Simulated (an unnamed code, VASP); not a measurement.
# Te2Mo: VASP beside the unnamed code, part 2 of 4

Aim: how closely do two programs agree when they are given the same cell, functional and k mesh? The cell is taken from a series of VASP runs on this material, whose earlier steps may have relaxed, scaled or displaced it; both programs get it as it stands. Valence electrons are named where the data sets of a main pair hold unlike numbers.

VASP 6.6.1 and the unnamed code.

So far: The structure; the unnamed code: band structure, LDA, DFT+U.

### 3. VASP: band structure, LDA, DFT+U

Level of this step: LDA, DFT+U (Mo d 4.38 eV), no spin polarisation; plane waves and PAW (Te, Mo_sv) (VASP).

The same cell, functional (in two slightly different forms), mesh and smearing now go to VASP, with its own data sets.

Lines of VASP's logs that name or quote its potential files are left out.

Contents of INCAR:

```
SYSTEM = Te2Mo
PREC = Accurate
ENCUT = 350
EDIFF = 1E-06
NELM = 100
ISMEAR = 0
SIGMA = 0.03
LREAL = .FALSE.
ALGO = Normal
GGA = CA
NBANDS = 42
LDAU = .TRUE.
LDAUTYPE = 2
LDAUL = -1 2
LDAUU = 0 4.38
LDAUJ = 0 0
LDAUPRINT = 1
LASPH = .TRUE.
LMAXMIX = 4
LORBIT = 11
LWAVE = .FALSE.
LCHARG = .FALSE.
KPAR = 8
```

Contents of POSCAR:

```
Te2Mo
1.0
    3.5182000000      0.0000000000      0.0000000000
   -1.7591000000      3.0468505756      0.0000000000
    0.0000000000      0.0000000000     13.9736000000
Te Mo
4 2
Direct
    0.6666666667      0.3333333333      0.3777982746
    0.3333333333      0.6666666667      0.8777982746
    0.6666666667      0.3333333333      0.1222017254
    0.3333333333      0.6666666667      0.6222017254
    0.6666666667      0.3333333333      0.7500000000
    0.3333333333      0.6666666667      0.2500000000
```

Contents of KPOINTS:

```
Automatic mesh
0
Gamma
8 8 2
0 0 0
```

Contents of KPOINTS_OPT:

```
Line mode
8
Line-mode
Reciprocal
  0.00000000   0.00000000   0.00000000 GAMMA
  0.50000000   0.00000000   0.00000000 M

  0.50000000   0.00000000   0.00000000 M
  0.33333333   0.33333333   0.00000000 K

  0.33333333   0.33333333   0.00000000 K
  0.00000000   0.00000000   0.00000000 GAMMA

  0.00000000   0.00000000   0.00000000 GAMMA
  0.00000000   0.00000000   0.50000000 A

  0.00000000   0.00000000   0.50000000 A
  0.50000000   0.00000000   0.50000000 L

  0.50000000   0.00000000   0.50000000 L
  0.33333333   0.33333333   0.50000000 H

  0.33333333   0.33333333   0.50000000 H
  0.00000000   0.00000000   0.50000000 A

  0.50000000   0.00000000   0.50000000 L
  0.50000000   0.00000000   0.00000000 M

  0.33333333   0.33333333   0.00000000 K
  0.33333333   0.33333333   0.50000000 H
```

PAW data sets: Te and Mo_sv (LDA family, release 64).

Run with:

```bash
$ mpirun -np 8 vasp_std
```

Numbers of over 12 decimals in the logs are rounded to 6 here.

The log of the run:

```text
[banner, memory and clock lines left out]
running    8 mpi-ranks, on    1 nodes
 distrk:  each k-point on    1 cores,    8 groups
 distr:  one band on    1 cores,    1 groups

 POSCAR found type information on POSCAR TeMo
 POSCAR found :  2 types and       6 ions
|                                                                             |
|           W    W    AA    RRRRR   N    N  II  N    N   GGGG   !!!           |
|           W    W   A  A   R    R  NN   N  II  NN   N  G    G  !!!           |
|           W    W  A    A  R    R  N N  N  II  N N  N  G       !!!           |
|           W WW W  AAAAAA  RRRRR   N  N N  II  N  N N  G  GGG   !            |
|           WW  WW  A    A  R   R   N   NN  II  N   NN  G    G                |
|           W    W  A    A  R    R  N    N  II  N    N   GGGG   !!!           |
|                                                                             |
|     For optimal performance we recommend to set                             |
|       NCORE = 2 up to number-of-cores-per-socket                            |
|     NCORE specifies how many cores store one orbital (NPAR=cpu/NCORE).      |
|     This setting can greatly improve the performance of VASP for DFT.       |
|     The default, NCORE=1 might be grossly inefficient on modern             |
|     multi-core architectures or massively parallel machines. Do your        |
|     Unfortunately you need to use the default for GW and RPA                |
|     calculations (for HF NCORE is supported but not extensively tested      |
|     yet).                                                                   |
|                                                                             |

 LDA part: xc-table for (Slater(with rela. corr.)+CA(PZ))
 , standard interpolation
 POSCAR, INCAR and KPOINTS ok, starting setup
 FFT: planning ... GRIDC
 FFT: planning ... GRID_SOFT
 FFT: planning ... GRID
 WAVECAR not read
 entering main loop
       N       E                     dE             d eps       ncg     rms          rms(c)
DAV:   1     0.317334346909E+03    0.31733E+03   -0.21880E+04  1976   0.816E+02
DAV:   2    -0.162190214663E+02   -0.33355E+03   -0.31853E+03  1978   0.247E+02
DAV:   3    -0.322036433086E+02   -0.15985E+02   -0.15714E+02  1942   0.480E+01
DAV:   4    -0.324900835106E+02   -0.28644E+00   -0.28620E+00  2000   0.656E+00
DAV:   5    -0.324976640461E+02   -0.75805E-02   -0.75801E-02  1974   0.103E+00    0.225E+01
DAV:   6    -0.313452835255E+02    0.11524E+01   -0.66985E+00  1792   0.146E+01    0.992E+00
DAV:   7    -0.309920025156E+02    0.35328E+00   -0.34878E+00  1724   0.104E+01    0.578E+00
DAV:   8    -0.307021575168E+02    0.28984E+00   -0.53889E-01  1830   0.414E+00    0.186E+00
DAV:   9    -0.307018089944E+02    0.34852E-03   -0.87980E-02  1924   0.111E+00    0.660E-01
DAV:  10    -0.306984523363E+02    0.33567E-02   -0.11857E-02  1844   0.610E-01    0.244E-01
DAV:  11    -0.306985185617E+02   -0.66225E-04   -0.10135E-03  2076   0.133E-01    0.164E-01
DAV:  12    -0.306985518592E+02   -0.33298E-04   -0.15550E-04  1896   0.589E-02    0.172E-01
DAV:  13    -0.306985092177E+02    0.42642E-04   -0.20658E-04  1796   0.743E-02    0.105E-02
DAV:  14    -0.306985105022E+02   -0.12845E-05   -0.64999E-06  1802   0.112E-02    0.951E-03
DAV:  15    -0.306985108680E+02   -0.36579E-06   -0.68996E-07   942   0.343E-03
   1 F= -.30698511E+02 E0= -.30698511E+02  d E =-.591360E-12
 Start KPOINTS_OPT (optional k-point list driver)
k-point batch [1-20\72]
       N       E                     dE             ncg
DAV:   1    -0.136515199881E+04   -0.24280E+05     2000
DAV:   2    -0.790890914760E+04   -0.65438E+04     1954
DAV:   3    -0.822866019485E+04   -0.31975E+03     2002
DAV:   4    -0.823458991497E+04   -0.59297E+01     1960
DAV:   5    -0.823475290166E+04   -0.16299E+00     2012
DAV:   6    -0.823475809349E+04   -0.51918E-02     1964
DAV:   7    -0.823475834232E+04   -0.24884E-03     2022
DAV:   8    -0.823475835486E+04   -0.12536E-04     1510
DAV:   9    -0.823475835553E+04   -0.67579E-06     1290
[...]
k-point batch [61-72\72]
       N       E                     dE             ncg
DAV:   1     0.569055969463E+04   -0.19483E+05     1200
DAV:   2     0.190078314062E+04   -0.37898E+04     1172
DAV:   3     0.171566778816E+04   -0.18512E+03     1160
DAV:   4     0.171244422292E+04   -0.32236E+01     1160
DAV:   5     0.171236305900E+04   -0.81164E-01     1086
DAV:   6     0.171235979532E+04   -0.32637E-02     1148
DAV:   7     0.171235964364E+04   -0.15168E-03     1090
DAV:   8     0.171235963630E+04   -0.73410E-05      970
DAV:   9     0.171235963594E+04   -0.35637E-06      642
```

From OUTCAR (step 3):

```text
ion  position               nearest neighbor table
   1  0.667  0.333  0.378-   6 2.70   6 2.70   6 2.70   3 3.57
   2  0.333  0.667  0.878-   5 2.70   5 2.70   5 2.70   4 3.57
   3  0.667  0.333  0.122-   6 2.70   6 2.70   6 2.70   1 3.57
   4  0.333  0.667  0.622-   5 2.70   5 2.70   5 2.70   2 3.57
   5  0.667  0.333  0.750-   2 2.70   4 2.70   2 2.70   4 2.70   2 2.70   4 2.70
   6  0.333  0.667  0.250-   1 2.70   3 2.70   1 2.70   3 2.70   1 2.70   3 2.70

  LATTYP: Found a hexagonal cell.
 ALAT       =     3.5182000000
 C/A-ratio  =     3.9718037633

 Subroutine GETGRP returns: Found 24 space group operations
 (whereof 12 operations were pure point group operations)

The static configuration has the point symmetry D_3d.
 The point group associated with its full space group is D_6h.

 Found     20 irreducible k-points:

   k-points           NKPTS =     20   k-points in BZ     NKDIM =     20   number of bands    NBANDS=     42

   dimension x,y,z NGX =    24 NGY =   24 NGZ =   90
   dimension x,y,z NGXF=    48 NGYF=   48 NGZF=  180

   ENCUT  =  350.0 eV  25.72 Ry    5.07 a.u.   5.37  5.37 21.32*2*pi/ulx,y,z

   NELECT =      52.0000    total number of electrons

 k-points in reciprocal lattice and weights: Automatic mesh
   0.00000000  0.00000000  0.00000000       0.008
   0.12500000  0.00000000  0.00000000       0.047
   0.25000000  0.00000000  0.00000000       0.047
   0.37500000  0.00000000  0.00000000       0.047
   0.50000000  0.00000000  0.00000000       0.023
   0.12500000  0.12500000  0.00000000       0.047
   0.25000000  0.12500000  0.00000000       0.094
   0.37500000  0.12500000  0.00000000       0.094
   0.25000000  0.25000000  0.00000000       0.047
[...]
0.25000000  0.25000000  0.50000000       0.047
   0.37500000  0.25000000  0.50000000       0.047

atom =   5  type =  2  l = 2

 onsite density matrix

spin component  1

  0.3902 -0.0000  0.0000  0.0000  0.0000
 -0.0000  0.4077  0.0000  0.0000  0.0000
  0.0000  0.0000  0.3897 -0.0000  0.0000
  0.0000  0.0000 -0.0000  0.4077 -0.0000
  0.0000  0.0000  0.0000 -0.0000  0.3902

spin component  2

 occupancies and eigenvectors

  o =  0.3897  v =  0.0000  0.0000 -1.0000 -0.0000  0.0000  0.0000  0.0000  0.0000  0.0000  0.0000      0.0000  0.0000  0.0000  0.0000  0.0000  0.0000  0.0000  0.0000  0.0000  0.0000
  o =  0.3897  v =  0.0000  0.0000  0.0000  0.0000  0.0000  0.0000  0.0000 -1.0000 -0.0000  0.0000      0.0000  0.0000  0.0000  0.0000  0.0000  0.0000  0.0000  0.0000  0.0000  0.0000
  o =  0.3902  v =  0.0000  0.0000  0.0000  0.0000  0.0000  0.0000 -0.0000  0.0000 -0.0000  1.0000      0.0000  0.0000  0.0000  0.0000  0.0000  0.0000  0.0000  0.0000  0.0000  0.0000
  o =  0.3902  v =  0.0000 -0.0000  0.0000 -0.0000  1.0000  0.0000  0.0000  0.0000  0.0000  0.0000      0.0000  0.0000  0.0000  0.0000  0.0000  0.0000  0.0000  0.0000  0.0000  0.0000
  o =  0.3902  v =  0.0000  0.0000  0.0000  0.0000  0.0000  1.0000  0.0000  0.0000  0.0000  0.0000      0.0000  0.0000  0.0000  0.0000  0.0000  0.0000  0.0000  0.0000  0.0000  0.0000
  o =  0.3902  v =  1.0000  0.0000  0.0000  0.0000  0.0000  0.0000  0.0000  0.0000  0.0000  0.0000      0.0000  0.0000  0.0000  0.0000  0.0000  0.0000  0.0000  0.0000  0.0000  0.0000
  o =  0.4077  v =  0.0000 -0.0000  0.0000  1.0000  0.0000  0.0000  0.0000  0.0000  0.0000  0.0000      0.0000  0.0000  0.0000  0.0000  0.0000  0.0000  0.0000  0.0000  0.0000  0.0000
  o =  0.4077  v =  0.0000  0.0000  0.0000  0.0000  0.0000  0.0000 -0.0000  0.0000  1.0000  0.0000      0.0000  0.0000  0.0000  0.0000  0.0000  0.0000  0.0000  0.0000  0.0000  0.0000
  o =  0.4077  v =  0.0000  0.0000  0.0000  0.0000  0.0000  0.0000  1.0000  0.0000  0.0000  0.0000      0.0000  0.0000  0.0000  0.0000  0.0000  0.0000  0.0000  0.0000  0.0000  0.0000
  o =  0.4077  v =  0.0000  1.0000  0.0000  0.0000  0.0000  0.0000  0.0000  0.0000  0.0000  0.0000      0.0000  0.0000  0.0000  0.0000  0.0000  0.0000  0.0000  0.0000  0.0000  0.0000

atom =   6  type =  2  l = 2

 onsite density matrix

spin component  1

  0.3902 -0.0000  0.0000  0.0000  0.0000
 -0.0000  0.4077 -0.0000 -0.0000  0.0000
  0.0000 -0.0000  0.3897  0.0000  0.0000
  0.0000 -0.0000  0.0000  0.4077  0.0000
  0.0000  0.0000  0.0000  0.0000  0.3902

spin component  2

 occupancies and eigenvectors

  o =  0.3897  v =  0.0000  0.0000 -1.0000 -0.0000  0.0000  0.0000  0.0000  0.0000  0.0000  0.0000      0.0000  0.0000  0.0000  0.0000  0.0000  0.0000  0.0000  0.0000  0.0000  0.0000
  o =  0.3897  v =  0.0000  0.0000  0.0000  0.0000  0.0000  0.0000  0.0000 -1.0000 -0.0000  0.0000      0.0000  0.0000  0.0000  0.0000  0.0000  0.0000  0.0000  0.0000  0.0000  0.0000
  o =  0.3902  v =  0.0000  0.0000  0.0000  0.0000  0.0000  0.0000 -0.0000  0.0000 -0.0000  1.0000      0.0000  0.0000  0.0000  0.0000  0.0000  0.0000  0.0000  0.0000  0.0000  0.0000
  o =  0.3902  v =  0.0000 -0.0000  0.0000 -0.0000  1.0000  0.0000  0.0000  0.0000  0.0000  0.0000      0.0000  0.0000  0.0000  0.0000  0.0000  0.0000  0.0000  0.0000  0.0000  0.0000
  o =  0.3902  v =  0.0000  0.0000  0.0000  0.0000  0.0000  1.0000  0.0000  0.0000  0.0000  0.0000      0.0000  0.0000  0.0000  0.0000  0.0000  0.0000  0.0000  0.0000  0.0000  0.0000
  o =  0.3902  v =  1.0000  0.0000  0.0000  0.0000  0.0000  0.0000  0.0000  0.0000  0.0000  0.0000      0.0000  0.0000  0.0000  0.0000  0.0000  0.0000  0.0000  0.0000  0.0000  0.0000
  o =  0.4077  v =  0.0000 -0.0000  0.0000 -1.0000  0.0000  0.0000  0.0000  0.0000  0.0000  0.0000      0.0000  0.0000  0.0000  0.0000  0.0000  0.0000  0.0000  0.0000  0.0000  0.0000
  o =  0.4077  v =  0.0000  0.0000  0.0000  0.0000  0.0000  0.0000 -0.0000  0.0000 -1.0000  0.0000      0.0000  0.0000  0.0000  0.0000  0.0000  0.0000  0.0000  0.0000  0.0000  0.0000
  o =  0.4077  v =  0.0000  0.0000  0.0000  0.0000  0.0000  0.0000 -1.0000 -0.0000  0.0000 -0.0000      0.0000  0.0000  0.0000  0.0000  0.0000  0.0000  0.0000  0.0000  0.0000  0.0000
  o =  0.4077  v =  0.0000 -1.0000 -0.0000  0.0000 -0.0000  0.0000  0.0000  0.0000  0.0000  0.0000      0.0000  0.0000  0.0000  0.0000  0.0000  0.0000  0.0000  0.0000  0.0000  0.0000

 average (electrostatic) potential at core
       1 -86.8928       2 -86.8928       3 -86.8928       4 -86.8928       5 -73.9066
       6 -73.9066

 E-fermi :   8.2970

 k-point     1 :       0.0000    0.0000    0.0000
  band No.  band energies     occupation
    ...
     22       7.0230      2.00000
     23       7.0230      2.00000
     24       7.1047      2.00000
     25       7.7357      2.00000
     26       8.1654      2.00000
     27      10.9704      0.00000
     28      10.9704      0.00000
     29      11.0883      0.00000
     30      11.0883      0.00000
     31      11.2348      0.00000
    ...

 k-point     2 :       0.1250    0.0000    0.0000
  band No.  band energies     occupation
    ...
     22       6.7516      2.00000
     23       6.9437      2.00000
     24       7.1508      2.00000
     25       7.9157      2.00000
     26       7.9530      2.00000
     27      10.3576      0.00000
     28      10.3914      0.00000
     29      10.4165      0.00000
     30      10.5145      0.00000
     31      10.7626      0.00000
    ...

 k-point     3 :       0.2500    0.0000    0.0000
  band No.  band energies     occupation
    ...
     22       6.8058      2.00000
     23       6.8807      2.00000
     24       7.0431      2.00000
     25       7.2187      2.00000
     26       7.2764      2.00000
     27       9.3026      0.00000
     28       9.9164      0.00000
     29       9.9821      0.00000
     30      10.0165      0.00000
     31      10.2704      0.00000
    ...

 k-point     4 :       0.3750    0.0000    0.0000
  band No.  band energies     occupation
    ...
     22       6.6292      2.00000
     23       6.7918      2.00000
     24       7.0418      2.00000
     25       7.2501      2.00000
     26       7.4304      2.00000
     27       9.3411      0.00000
     28       9.4954      0.00000
     29       9.6551      0.00000
     30       9.8569      0.00000
     31      10.4237      0.00000
    ...

 k-point     5 :       0.5000    0.0000    0.0000
  band No.  band energies     occupation
    ...
     22       6.3044      2.00000
     23       7.0433      2.00000
     24       7.1294      2.00000
     25       7.4182      2.00000
     26       7.6861      2.00000
     27       9.3837      0.00000
     28       9.4348      0.00000
     29       9.6007      0.00000
     30       9.8946      0.00000
     31      10.6975      0.00000
    ...

 k-point     6 :       0.1250    0.1250    0.0000
  band No.  band energies     occupation
    ...
     22       6.5793      2.00000
     23       7.0077      2.00000
     24       7.1724      2.00000
     25       7.4752      2.00000
     26       7.7149      2.00000
     27       9.4147      0.00000
     28       9.8058      0.00000
     29      10.0438      0.00000
     30      10.0457      0.00000
     31      10.3024      0.00000
    ...

  Total       -1.0809910     -1.0809910      0.5877273      0.0000000      0.0000000      0.0000000
  in kB      -11.5625249    -11.5625249      6.2864639      0.0000000      0.0000000      0.0000000
  external PRESSURE =      -5.6128619 kB  Pullay stress =       0.0000000 kB

  energy-cutoff  :      350.00
  volume of cell :      149.79
      direct lattice vectors                 reciprocal lattice vectors
     3.518200000  0.000000000  0.000000000     0.284236257  0.164103880  0.000000000
    -1.759100000  3.046850576  0.000000000     0.000000000  0.328207759  0.000000000
     0.000000000  0.000000000 13.973600000     0.000000000  0.000000000  0.071563520

 POSITION                                       TOTAL-FORCE (eV/Angst)
 -----------------------------------------------------------------------------------
      1.75910      1.01562      5.27920         0.000000      0.000000      0.229138
     -0.00000      2.03123     12.26600         0.000000     -0.000000      0.229138
      1.75910      1.01562      1.70760         0.000000      0.000000     -0.229138
     -0.00000      2.03123      8.69440         0.000000     -0.000000     -0.229138
      1.75910      1.01562     10.48020         0.000000     -0.000000      0.000000
     -0.00000      2.03123      3.49340        -0.000000      0.000000      0.000000
 -----------------------------------------------------------------------------------
    total drift:                               -0.000000      0.000000     -0.000000

  FREE ENERGIE OF THE ION-ELECTRON SYSTEM (eV)
  ---------------------------------------------------
  free  energy   TOTEN  =       -30.6985108680 eV

  energy  without entropy=      -30.6985108680  energy(sigma->0) =      -30.69851087

 total charge
# of ion       s       p       d       tot
------------------------------------------
    1        1.391   1.999   0.070   3.459
    2        1.391   1.999   0.070   3.459
    3        1.391   1.999   0.070   3.459
    4        1.391   1.999   0.070   3.459
    5        2.271   6.158   3.922  12.352
    6        2.271   6.158   3.922  12.352
--------------------------------------------------
tot         10.105  20.313   8.123  38.541
```

This run has no spin polarisation, so a moment on Mo, if there is one, isn't seen.

### 4. Differences

Known differences besides the potentials themselves: U acts on the PAW sphere in VASP and on atomic orbitals in the unnamed code, so only states and trends compare; the two LDA forms differ slightly; the data sets hold 92 valence electrons in the unnamed code (on its default PAW (the set named soft_2) files) and 52 in VASP; the cutoff is 420 eV in the unnamed code and 350 eV in VASP; VASP's log shows a relativistic correction to its local exchange, the unnamed code's none. Total energies have different zeros and are not compared.

Both answers:

```csv
quantity,unnamed code,VASP,difference
pressure (GPa),-2.59,-0.56,-2.03
gap over the path points (eV),0.744,0.670,+0.074
```

Forces (eV/Å; atoms numbered as in POSCAR):

```csv
atom,"unnamed code x, y, z","VASP x, y, z"
Te1,"0.000, 0.000, -0.140","0.000, 0.000, 0.229"
Te2,"0.000, 0.000, -0.140","0.000, 0.000, 0.229"
Te3,"0.000, 0.000, 0.140","0.000, 0.000, -0.229"
Te4,"0.000, 0.000, 0.140","0.000, 0.000, -0.229"
Mo5,"0.000, 0.000, 0.000","0.000, 0.000, 0.000"
Mo6,"0.000, 0.000, 0.000","0.000, 0.000, 0.000"
```

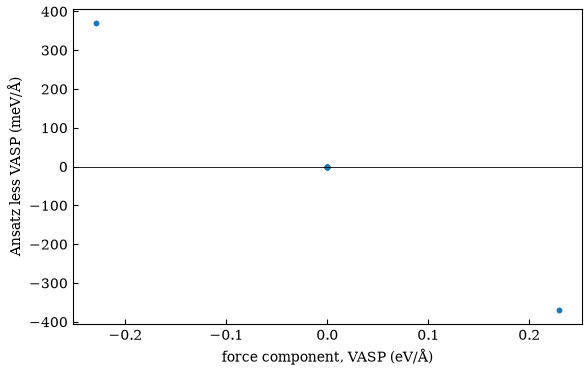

Difference of the force components against their size.

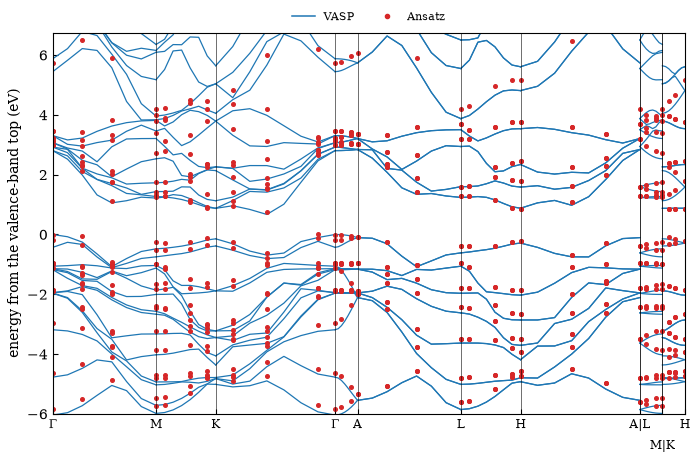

Bands from VASP (lines) and levels from the unnamed code (dots). Dots without a line are higher empty bands that the VASP plot leaves out.

Levels at points of the path, from each program's valence-band top (eV; 4 filled, then empty):

```
k (reciprocal lattice)                                 unnamed                                    VASP
     0.000 0.000 0.000  -0.95 -0.95 -0.20 -0.03 3.00 3.00 3.12   -1.14 -1.06 -0.43 0.00 2.81 2.81 2.92
     0.143 0.000 0.000  -1.08 -1.05 -0.35 -0.04 2.12 2.30 2.34  -1.27 -1.01 -0.33 -0.25 1.99 2.11 2.21
     0.286 0.000 0.000  -1.08 -1.07 -0.99 -0.92 1.11 1.76 1.76  -1.22 -1.12 -1.11 -1.07 1.06 1.63 1.70
     0.500 0.000 0.000  -0.98 -0.97 -0.52 -0.26 1.26 1.32 1.41  -1.12 -1.04 -0.75 -0.48 1.22 1.27 1.44
     0.476 0.048 0.000  -1.14 -1.08 -0.52 -0.27 1.30 1.30 1.41  -1.32 -1.18 -0.71 -0.46 1.25 1.26 1.44
     0.405 0.190 0.000  -1.80 -1.50 -0.50 -0.26 1.08 1.17 1.77  -1.97 -1.70 -0.58 -0.34 1.09 1.20 1.59
     0.357 0.286 0.000  -1.75 -1.63 -0.36 -0.12 0.88 0.91 1.36  -1.93 -1.82 -0.42 -0.18 0.91 0.94 1.17
     0.286 0.286 0.000  -1.73 -1.51 -0.47 -0.25 0.94 1.12 1.43  -1.90 -1.71 -0.53 -0.31 0.96 1.13 1.25
     0.190 0.190 0.000  -1.03 -0.95 -0.77 -0.62 0.74 1.53 1.54  -1.26 -1.13 -0.81 -0.69 0.67 1.42 1.49
     0.048 0.048 0.000   -1.09 -0.95 -0.13 0.00 2.66 2.71 2.82  -1.15 -1.04 -0.23 -0.10 2.46 2.52 2.68
```

The forces differ by 174 meV/Å r.m.s., which is 161.3 % of the r.m.s. force of 0.108 eV/Å (both taken over all components). Among the levels compared at these points, filled levels agree within 235 meV and empty ones within 203 meV.

(Part 2 of 4 ends here.)

[Lines on the potential files, build, host, timing and source positions are cut from VASP's logs without a mark.]

[Logs are printed without paths, hosts, clocks, repeated set-up lines and the standing remarks that a program may print on its own settings, such as how far it seeks lower states.]

[Hosts, paths, dates, database ids (printed as entryN), source tags and the programs' standing remarks are cut or masked in the printed files.]
